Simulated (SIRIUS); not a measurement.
Co

The calculation's input:

```
{
  "control": {
    "processing_unit": "cpu",
    "std_evp_solver_name": "lapack",
    "gen_evp_solver_name": "lapack",
    "verbosity": 2,
    "print_forces": true,
    "ortho_rf": true,
    "use_second_variation": true,
    "rmt_max": 3.0,
    "num_bands_to_print": 24,
    "save_wf": true
  },
  "parameters": {
    "electronic_structure_method": "full_potential_lapwlo",
    "xc_functionals": ["XC_GGA_X_PBE_SOL", "XC_GGA_C_PBE_SOL"],
    "core_relativity": "dirac",
    "valence_relativity": "iora",
    "num_fv_states": 32,
    "smearing": "fermi_dirac",
    "smearing_width": 0.0018374661,
    "pw_cutoff": 21,
    "gk_cutoff": 4.0,
    "lmax_apw": 10,
    "lmax_rho": 8,
    "lmax_pot": 8,
    "num_mag_dims": 1,
    "auto_rmt": 0,
    "ngridk": [12, 12, 7],
    "shiftk": [0, 0, 0],
    "num_dft_iter": 80,
    "energy_tol": 1e-07,
    "density_tol": 1e-05,
    "use_symmetry": true
  },
  "settings": {"tol_ne": 1e-10},
  "iterative_solver": {"type": "exact"},
  "mixer": {"type": "anderson", "beta": 0.4, "max_history": 8},
  "unit_cell": {
    "lattice_vectors": [[4.7004383835, 0.0, 0.0], [-2.3502191917, 4.070699049, 0.0], [0.0, 0.0, 7.6785043265]],
    "atom_types": ["Co"],
    "atom_files": {"Co": "Co.json"},
    "atoms": {
      "Co": [
        [0.3333333333, 0.6666666667, 0.740139, 0.0, 0.0, 2.0],
        [0.6666666667, 0.3333333333, 0.259861, 0.0, 0.0, 2.0]
      ]
    }
  }
}
```

Launched as:

```sh
OMP_NUM_THREADS=1 sirius.scf --input=sirius_start.json --output=start.json
OMP_NUM_THREADS=1 sirius.scf --input=sirius.json --output=output.json --task=1
```

Below, planes, directions and counts refer to the conventional cell (a = 2.49 Å, b = 2.49 Å, c = 4.06 Å, α = 90.00°, β = 90.00°, γ = 120.00°).

Space group P-3m1; a structure from a database of computed crystals, not necessarily the ambient phase; not relaxed (largest force 0.5 eV/Å); spin-polarised.

The calculation used Kohn-Sham DFT of a periodic cell, PBEsol, all-electron FP-LAPW (SIRIUS).

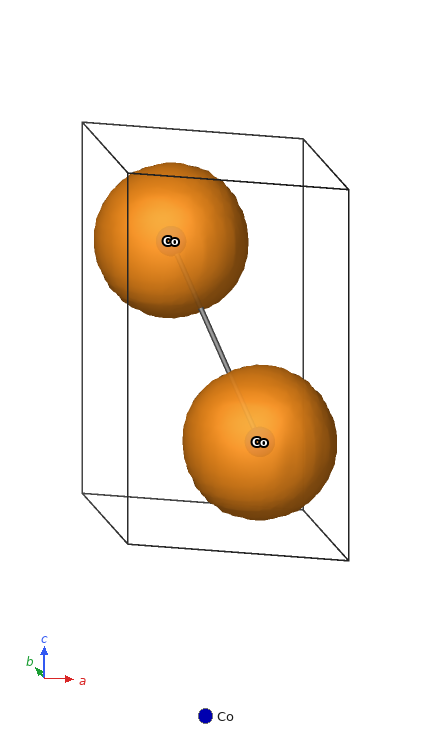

Figure 1. Isosurface of the spin density (up minus down) at +0.1 e/Å³ (orange), seen slightly off an axis. Sticks mark near contacts.

Q: Describe the spin distribution.

A: The spin density sits on Co: +1.7 μB (×2) in one cell of 2 atoms: parallel moments (a ferromagnetic arrangement) in this solution. The cell of the calculation (2 atoms) carries 3.2 μB of net spin moment.

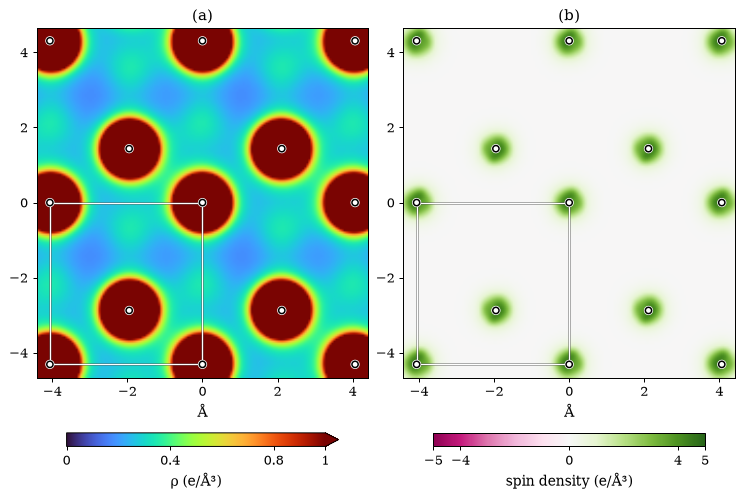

Figure 2. (a) total electron density; (b) spin density (up minus down) on the (110) plane of the conventional cell. Circles mark the nuclei in the plane (Co).

Q: Interpret the plot.

A: The plane passes through Co nuclei. Co–Co (2.42 Å): the density is about 0.38 e/Å³ at the midpoint. Co–Co (2.55 Å): ρ at the midpoint is about 0.31 e/Å³. Between the atoms the lowest density in this plane is 0.18 e/Å³.

The PBEsol single point behind this (2 atoms in its input) needed 2.1 min on one thread of Intel Xeon Platinum 8259CL (Skylake/Cascade Lake). The host was shared, so the time is rough.
